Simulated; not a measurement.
**BSi3NH9Cl: single-point calculation**

The run: single-point calculation of BSi3NH9Cl, SMILES BN([SiH2][SiH3])[SiH2]Cl. Method and program: RKS wB97M-V/6-31G.

Some settings of this run were made unusual or wrong on purpose. The geometry comes from this level: PBE0-D4/def2-TZVP.

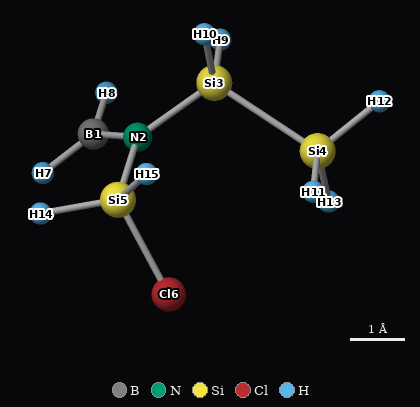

The structure (ball-and-stick view, seen at an oblique angle; atoms are numbered from 1 in the order of the input). Bond lengths as drawn: B–H 1.20 Å, B–N 1.41 Å, Cl–Si 2.05 Å, H–Si 1.47 to 1.49 Å, N–Si 1.74 to 1.77 Å and Si–Si 2.35 Å.

**The input**
```yaml
crystal:
  periodic: [false, false, false]
  atoms:
    - {symbol: B, position_ang: [-0.031808, 1.036248, -2.044067]}
    - {symbol: N, position_ang: [0.341985, 0.574612, -0.761300]}
    - {symbol: Si, position_ang: [0.505484, -1.148233, -0.404366]}
    - {symbol: Si, position_ang: [-0.876579, -1.802976, 1.374276]}
    - {symbol: Si, position_ang: [0.553749, 1.743934, 0.505212]}
    - {symbol: Cl, position_ang: [-1.226495, 2.068970, 1.478289]}
    - {symbol: H, position_ang: [-0.156234, 2.215191, -2.227394]}
    - {symbol: H, position_ang: [-0.219411, 0.255420, -2.931896]}
    - {symbol: H, position_ang: [0.160338, -1.894796, -1.639069]}
    - {symbol: H, position_ang: [1.922422, -1.432624, -0.044771]}
    - {symbol: H, position_ang: [-0.489693, -1.106423, 2.629337]}
    - {symbol: H, position_ang: [-0.708612, -3.269487, 1.569349]}
    - {symbol: H, position_ang: [-2.301296, -1.511613, 1.068268]}
    - {symbol: H, position_ang: [1.012663, 3.030099, -0.051712]}
    - {symbol: H, position_ang: [1.491686, 1.191077, 1.509043]}
basis:
  gaussian: {orbitals: 6-31G, final_grid: {core_spheres: 1, valence_spheres: 1, degree: 1}}
hamiltonian: {xc: {name: wB97M-V}}
```

Run as:
```bash
dft run in.yaml --threads 4 --pin off --events-out ev --progress --plain --max-ram 11315MiB
```

**Log**
```
Functional definition: wB97M-V
  name "wB97M-V"
  cite "Mardirossian & Head-Gordon, J. Chem. Phys. 144, 214110 (2016) doi:10.1063/1.4952647"
  cite "Becke, J. Chem. Phys. 107, 8554 (1997) doi:10.1063/1.475007"
  cite "Vydrov & Van Voorhis, J. Chem. Phys. 133, 244103 (2010) doi:10.1063/1.3521275"
  # Of w^i u^j: cxij and so on, Table III.
  parameter omega = 0.3/bohr
  parameter cx = 0.15
  parameter cx01 = 1.007
  parameter cx10 = 0.259
  parameter css00 = 0.443
  parameter css04 = -1.437
  parameter css10 = -4.535
  parameter css20 = -3.390
  parameter css43 = 4.278
  parameter cos00 = 1.000
  parameter cos10 = 1.358
  parameter cos20 = 2.924
  parameter cos21 = -8.812
  parameter cos60 = -1.390
  parameter cos61 = 9.142
  parameter b = 6.0
  parameter c = 0.01
  gx(w, u) = 1 - cx + cx01*u + cx10*w
  gss(w, u) = css00 + css04*u^4 + css10*w + css20*w^2 + css43*w^4*u^3
  gos(w, u) = cos00 + cos10*w + (cos20 + cos21*u)*w^2 + (cos60 + cos61*u)*w^6
  exchange = spin_sum(e_x_unif_sr(omega)*gx(b97_w, b97_u_x)) + cx*exact_x_sr(omega) + exact_x_lr(omega)
  correlation = spin_sum(e_c_pw_mod_same_spin*gss(b97_w, b97_u_same))
      + integral(e_c_pw_mod_opposite_spin*gos(b97_w_opposite, b97_u_opposite)) + vv10(b, c)
1106 factors; integrals over basis functions are off by at most 2.4e-4 eV
427 factors; integrals over basis functions are off by at most 3.2e-6 eV
mean field evaluation 1: about -38457.5243 eV, gradient 4.2e1 eV
mean field evaluation 2: about -38457.2347 eV, gradient 4.5e1 eV
mean field evaluation 4: about -38461.4634 eV, gradient 1.3e0 eV
mean field evaluation 8: about -38431.6500 eV, gradient 1.8e0 eV
mean field evaluation 16: about -38431.6711 eV, gradient 1.3e-4 eV
mean field -38431.67108640 eV, -1412.3378625030 hartree, gradient 4.6e-5 eV, S^2 0.000000; 0 other end points of the search recorded, 0 dependent functions left out
reference -38431.67123966 eV, -1412.3378681351 hartree; 40, 40 occupied and 48, 48 virtual orbitals, 1106 factors
Total energy: -38431.67123966 eV, -1412.3378681351 hartree
```

**Outcome**

- outcome: converged
- total energy: −38431.6712 eV
- SCF solution under orbital rotations: stable
- hardware: 4 threads of AMD EPYC, 15 GiB of memory available, shared host
- wall time: 2.3 s (CPU time 8.7 s)
- peak memory: 0.29 GiB

A setting was made wrong on purpose: grid. The program still converged, but the numbers can't be taken as results for the intended system.
